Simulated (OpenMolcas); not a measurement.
## Run report: V⁴⁺, multiconfigurational calculation

- system: V⁴⁺, among 6 point charges of −2 e at 2 Å, tetragonal octahedron (D4h), axial distortion 1.02, whose field is part of the energies.
- method: state-averaged CASSCF, active space 1 electron in the shell 3d, basis ANO-RCC-VDZP, DKH2 scalar Hamiltonian, spin-orbit coupling by RASSI with atomic mean-field integrals (OpenMolcas)

### Input file
```
&GATEWAY
Coord
1

V 0.0 0.0 0.0
Basis=ANO-RCC-VDZP
Group=XYZ
NoMove
AngMom=0.0 0.0 0.0
AMFI
XField
3 Angstrom 0
2.000000 0.000000 0.000000 -2.000000
0.000000 2.000000 0.000000 -2.000000
0.000000 0.000000 2.040000 -2.000000
&SEWARD
&RASSCF
FileOrb=start.orb
Symmetry=1
Spin=2
nActEl=1 0 0
Inactive=3 6
Ras2=5 0
CIRoot=5 5 1
SDav=5
CIMx=300
Iter=120 100
PrWF=0.3
OrbListing=Nothing
MaxOrb=0
>>> COPY $Project.JobIph JOB001
&RASSI
NrOfJobIphs=1 5
1 2 3 4 5
IphNames
JOB001
EJob
SpinOrbit
DIPRint=1.0
SOCoupling=1000.0
Subsets=2
Property=9
'ANGMOM' 1 'ANGMOM' 2 'ANGMOM' 3 'MLTPL  1' 1 'MLTPL  1' 2 'MLTPL  1' 3
'AMFI' 1 'AMFI' 2 'AMFI' 3
SOProperty=3
'ANGMOM' 1 'ANGMOM' 2 'ANGMOM' 3
```

The file start.orb holds starting orbitals from an earlier step. A driver script formed the levels outside the program, from RASSI's spin-orbit matrix and the active-space energies, averaged over the components of each term or state.

Hardware: 1 thread of Arm Neoverse V1, 24 GiB of memory available, shared host.

Command:
```bash
OMP_NUM_THREADS=1 MOLCAS_MEM=1689 MOLCAS_PROJECT=a pymolcas a.inp > a.log  # once for each step of the input, in one work folder
```

### Log (extracts)
```
--- SEWARD ---
Basis set label: V.ANO-RCC...5S4P2D1F.

      Electronic valence basis set:
      ------------------
      Associated Effective Charge  23.000000 au
      Associated Actual Charge     23.000000 au
      Nuclear Model: Point charge

      Shell  nPrim  nBasis  Cartesian Spherical Contaminant
         s      21       5        X
         p      15       4        X
         d      10       2                 X
         f       6       1                 X
                  Relativistic Douglas-Kroll-Hess integrals:
                    - DKH order of Hamiltonian: 2
                    - DKH order of Properties : 0
                  Atomic mean-field integrals
--- RASSCF ---
Wave function specifications:
      -----------------------------

      Number of closed shell electrons          18
      Number of electrons in active shells       1
      Max number of holes in RAS1 space          0
      Max nr of electrons in RAS3 space          0
      Number of inactive orbitals                9
      Number of active orbitals                  5
      Number of secondary orbitals              20
      Spin quantum number                      0.5
      State symmetry                             1
Orbital specifications:
      -----------------------

      Symmetry species                           1   2
                                                ag  au
      Frozen orbitals                            0   0
      Inactive orbitals                          3   6
      Active orbitals                            5   0
      RAS1 orbitals                              0   0
      RAS2 orbitals                              5   0
      RAS3 orbitals                              0   0
      Secondary orbitals                         7  13
      Deleted orbitals                           0   0
      Number of basis functions                 15  19
      Number of CSFs                             5
      Number of root(s) required                 5
      Iter CI   SX   CI       RASSCF       Energy    max ROT     max BLB   max BLB  Level Ln srch  Step   QN
          iter iter root      energy       change     param      element    value   shift minimum  type update
 Nr of preliminary CI iterations:   1
        1   1    7    0  -957.03364420    0.00E+00  -2.69E-01*   5  11 2 -5.30E-01*  0.50   0.00    SX    NO
        2   1    6    0  -957.29989870   -2.66E-01* -4.83E-02    3  12 2 -4.60E-02*  0.62   0.00    SX    NO
        3   1    5    0  -957.30499975   -5.10E-03*  1.02E-02    6  12 2  1.20E-02*  0.63   0.00    SX    NO
        4   1    5    0  -957.30525975   -2.60E-04* -2.51E-03    6  12 2  3.27E-03*  0.63   0.00    SX    NO
        5   1    5    0  -957.30527515   -1.54E-05* -8.24E-04    6  12 2  8.25E-04*  0.63   1.32    QN   YES
        6   1    3    0  -957.30527613   -9.80E-07* -8.61E-06    5   8 2  9.22E-06   0.63   1.00    QN   YES
        7   1    3    0  -957.30527613   -1.34E-10  -2.43E-06    4   7 2  2.17E-06   0.63   1.23    QN   YES
      Convergence after  7 iterations
        8   1    3    0  -957.30527613   -5.91E-12  -2.43E-06    4   7 2  1.85E-07   0.63   1.23    QN   YES
      Natural orbitals and occupation numbers for root  1
      sym 1:  -0.000000   1.000000   0.000000   0.000000   0.000000
      Natural orbitals and occupation numbers for root  2
      sym 1:   0.000000   0.000000  -0.000000   1.000000   0.000000
      Natural orbitals and occupation numbers for root  3
      sym 1:   1.000000   0.000000   0.000000   0.000000   0.000000
::    RASSCF root number  1 Total energy:   -957.31296037
::    RASSCF root number  2 Total energy:   -957.31296037
::    RASSCF root number  3 Total energy:   -957.31103002
::    RASSCF root number  4 Total energy:   -957.29649567
::    RASSCF root number  5 Total energy:   -957.29293423
--- RASSI ---
SPIN-FREE ENERGIES:
  (Shifted by EMIN (a.u.) =       -957.3129603689)

 SF State       Relative EMIN(au)   Rel lowest level(eV)    D:o, cm**(-1)      L_eff

     1             0.0000000000        0.0000000000              0.0000         2.0
     2             0.0000000000        0.0000000000              0.0000         2.0
     3             0.0019303492        0.0525274781            423.6627         2.0
     4             0.0164647027        0.4480273838           3613.5845         2.0
     5             0.0200261432        0.5449391171           4395.2304         2.0
     Dipole printing threshold changed to   1.00000000E+00
Eigenvalues of complex Hamiltonian:
   -----------------------------------
  (Shifted by EMIN (a.u.) =       -957.3129603689)

 SO State       Relative EMIN(au)   Rel lowest level(eV)    D:o, cm**(-1)     J-value

     1            -0.0006424633        0.0000000000              0.0000         1.8
     2            -0.0006424633        0.0000000000              0.0000         1.8
     3             0.0001357082        0.0211751267            170.7889         1.5
     4             0.0001357082        0.0211751267            170.7889         1.5
     5             0.0022406291        0.0784529415            632.7656         1.6
     6             0.0022406291        0.0784529415            632.7656         1.6
     7             0.0165687555        0.4683411240           3777.4259         2.2
     8             0.0165687555        0.4683411240           3777.4259         2.2
     9             0.0201185655        0.5649363752           4556.5192         1.2
    10             0.0201185655        0.5649363752           4556.5192         1.2
Weights of the five most important spin-orbit-free states for each spin-orbit state.

 SO State  Total energy (au)           Spin-free states, spin, and weights
 -------------------------------------------------------------------------------------------------------
    1        -0.000642       2 0.5  0.4970    1 0.5  0.4970    4 0.5  0.0060    5 0.5  0.0000    3 0.5  0.0000
    2        -0.000642       2 0.5  0.4970    1 0.5  0.4970    4 0.5  0.0060    5 0.5  0.0000    3 0.5  0.0000
    3         0.000136       2 0.5  0.4102    1 0.5  0.4102    3 0.5  0.1763    5 0.5  0.0034    4 0.5  0.0000
    4         0.000136       2 0.5  0.4102    1 0.5  0.4102    3 0.5  0.1763    5 0.5  0.0034    4 0.5  0.0000
    5         0.002241       3 0.5  0.8203    2 0.5  0.0891    1 0.5  0.0891    5 0.5  0.0014    4 0.5  0.0000
    6         0.002241       3 0.5  0.8203    2 0.5  0.0891    1 0.5  0.0891    5 0.5  0.0014    4 0.5  0.0000
    7         0.016569       4 0.5  0.9940    2 0.5  0.0030    1 0.5  0.0030    5 0.5  0.0000    3 0.5  0.0000
    8         0.016569       4 0.5  0.9940    2 0.5  0.0030    1 0.5  0.0030    5 0.5  0.0000    3 0.5  0.0000
    9         0.020119       5 0.5  0.9952    3 0.5  0.0034    2 0.5  0.0007    1 0.5  0.0007    4 0.5  0.0000
   10         0.020119       5 0.5  0.9952    3 0.5  0.0034    2 0.5  0.0007    1 0.5  0.0007    4 0.5  0.0000
 -------------------------------------------------------------------------------------------------------
```

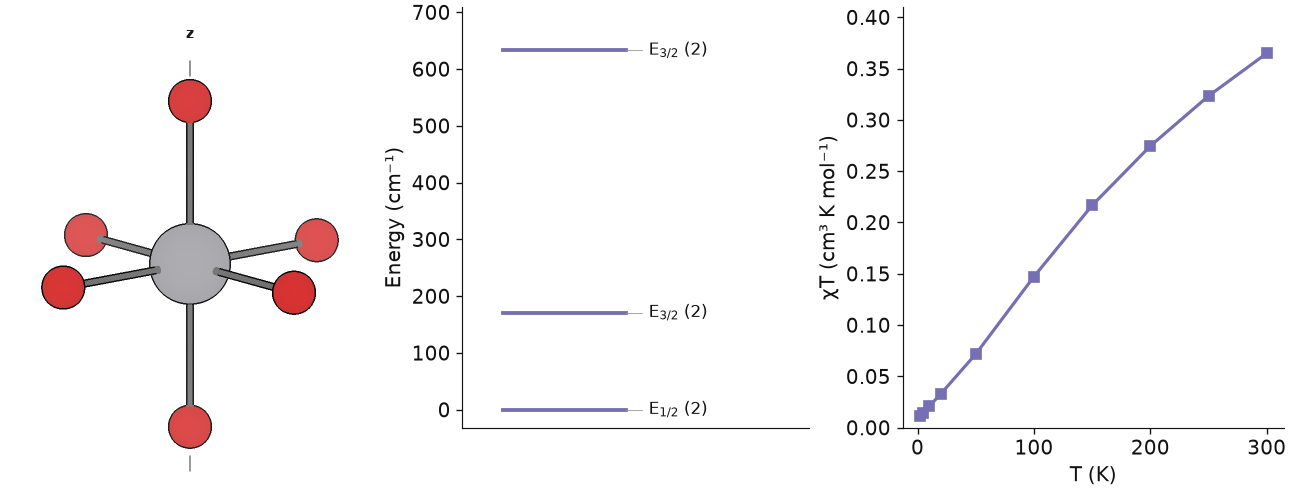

Figure 1. V⁴⁺ (3d) among 6 point charges of −2 e at 2 Å, arranged as: tetragonal octahedron (D4h), axial distortion 1.02, with its levels and susceptibility. Labels give the representation in O, Td, D4 or D3 as the site allows (double group for half-integer spin) where it could be assigned and, in brackets, the degeneracy; spin-free states, where drawn, share the zero of the spin-orbit levels. Powder susceptibility by Van Vleck's formula. The ground level is E₁/₂, a Kramers doublet, 100 % from states of spin multiplicity 2. Its principal g values are 0.01, 0.37 and 0.37, easy-plane. The next level lies at 171 cm⁻¹ (E₃/₂). χT is 0.0109 cm³ K mol⁻¹ at 2 K and 0.365 at 300 K, an effective moment of 1.71 μB.

### Summary

- outcome: converged
- energy of the lowest spin-free term: −957.31296 hartree
- energy of the lowest spin-orbit level: −957.31360 hartree
- largest spread among components of a term: 0.0 cm⁻¹
- wall time: 1.5 s

### Notes

Limits: point charges lack covalency, field too small at true ligand charges.
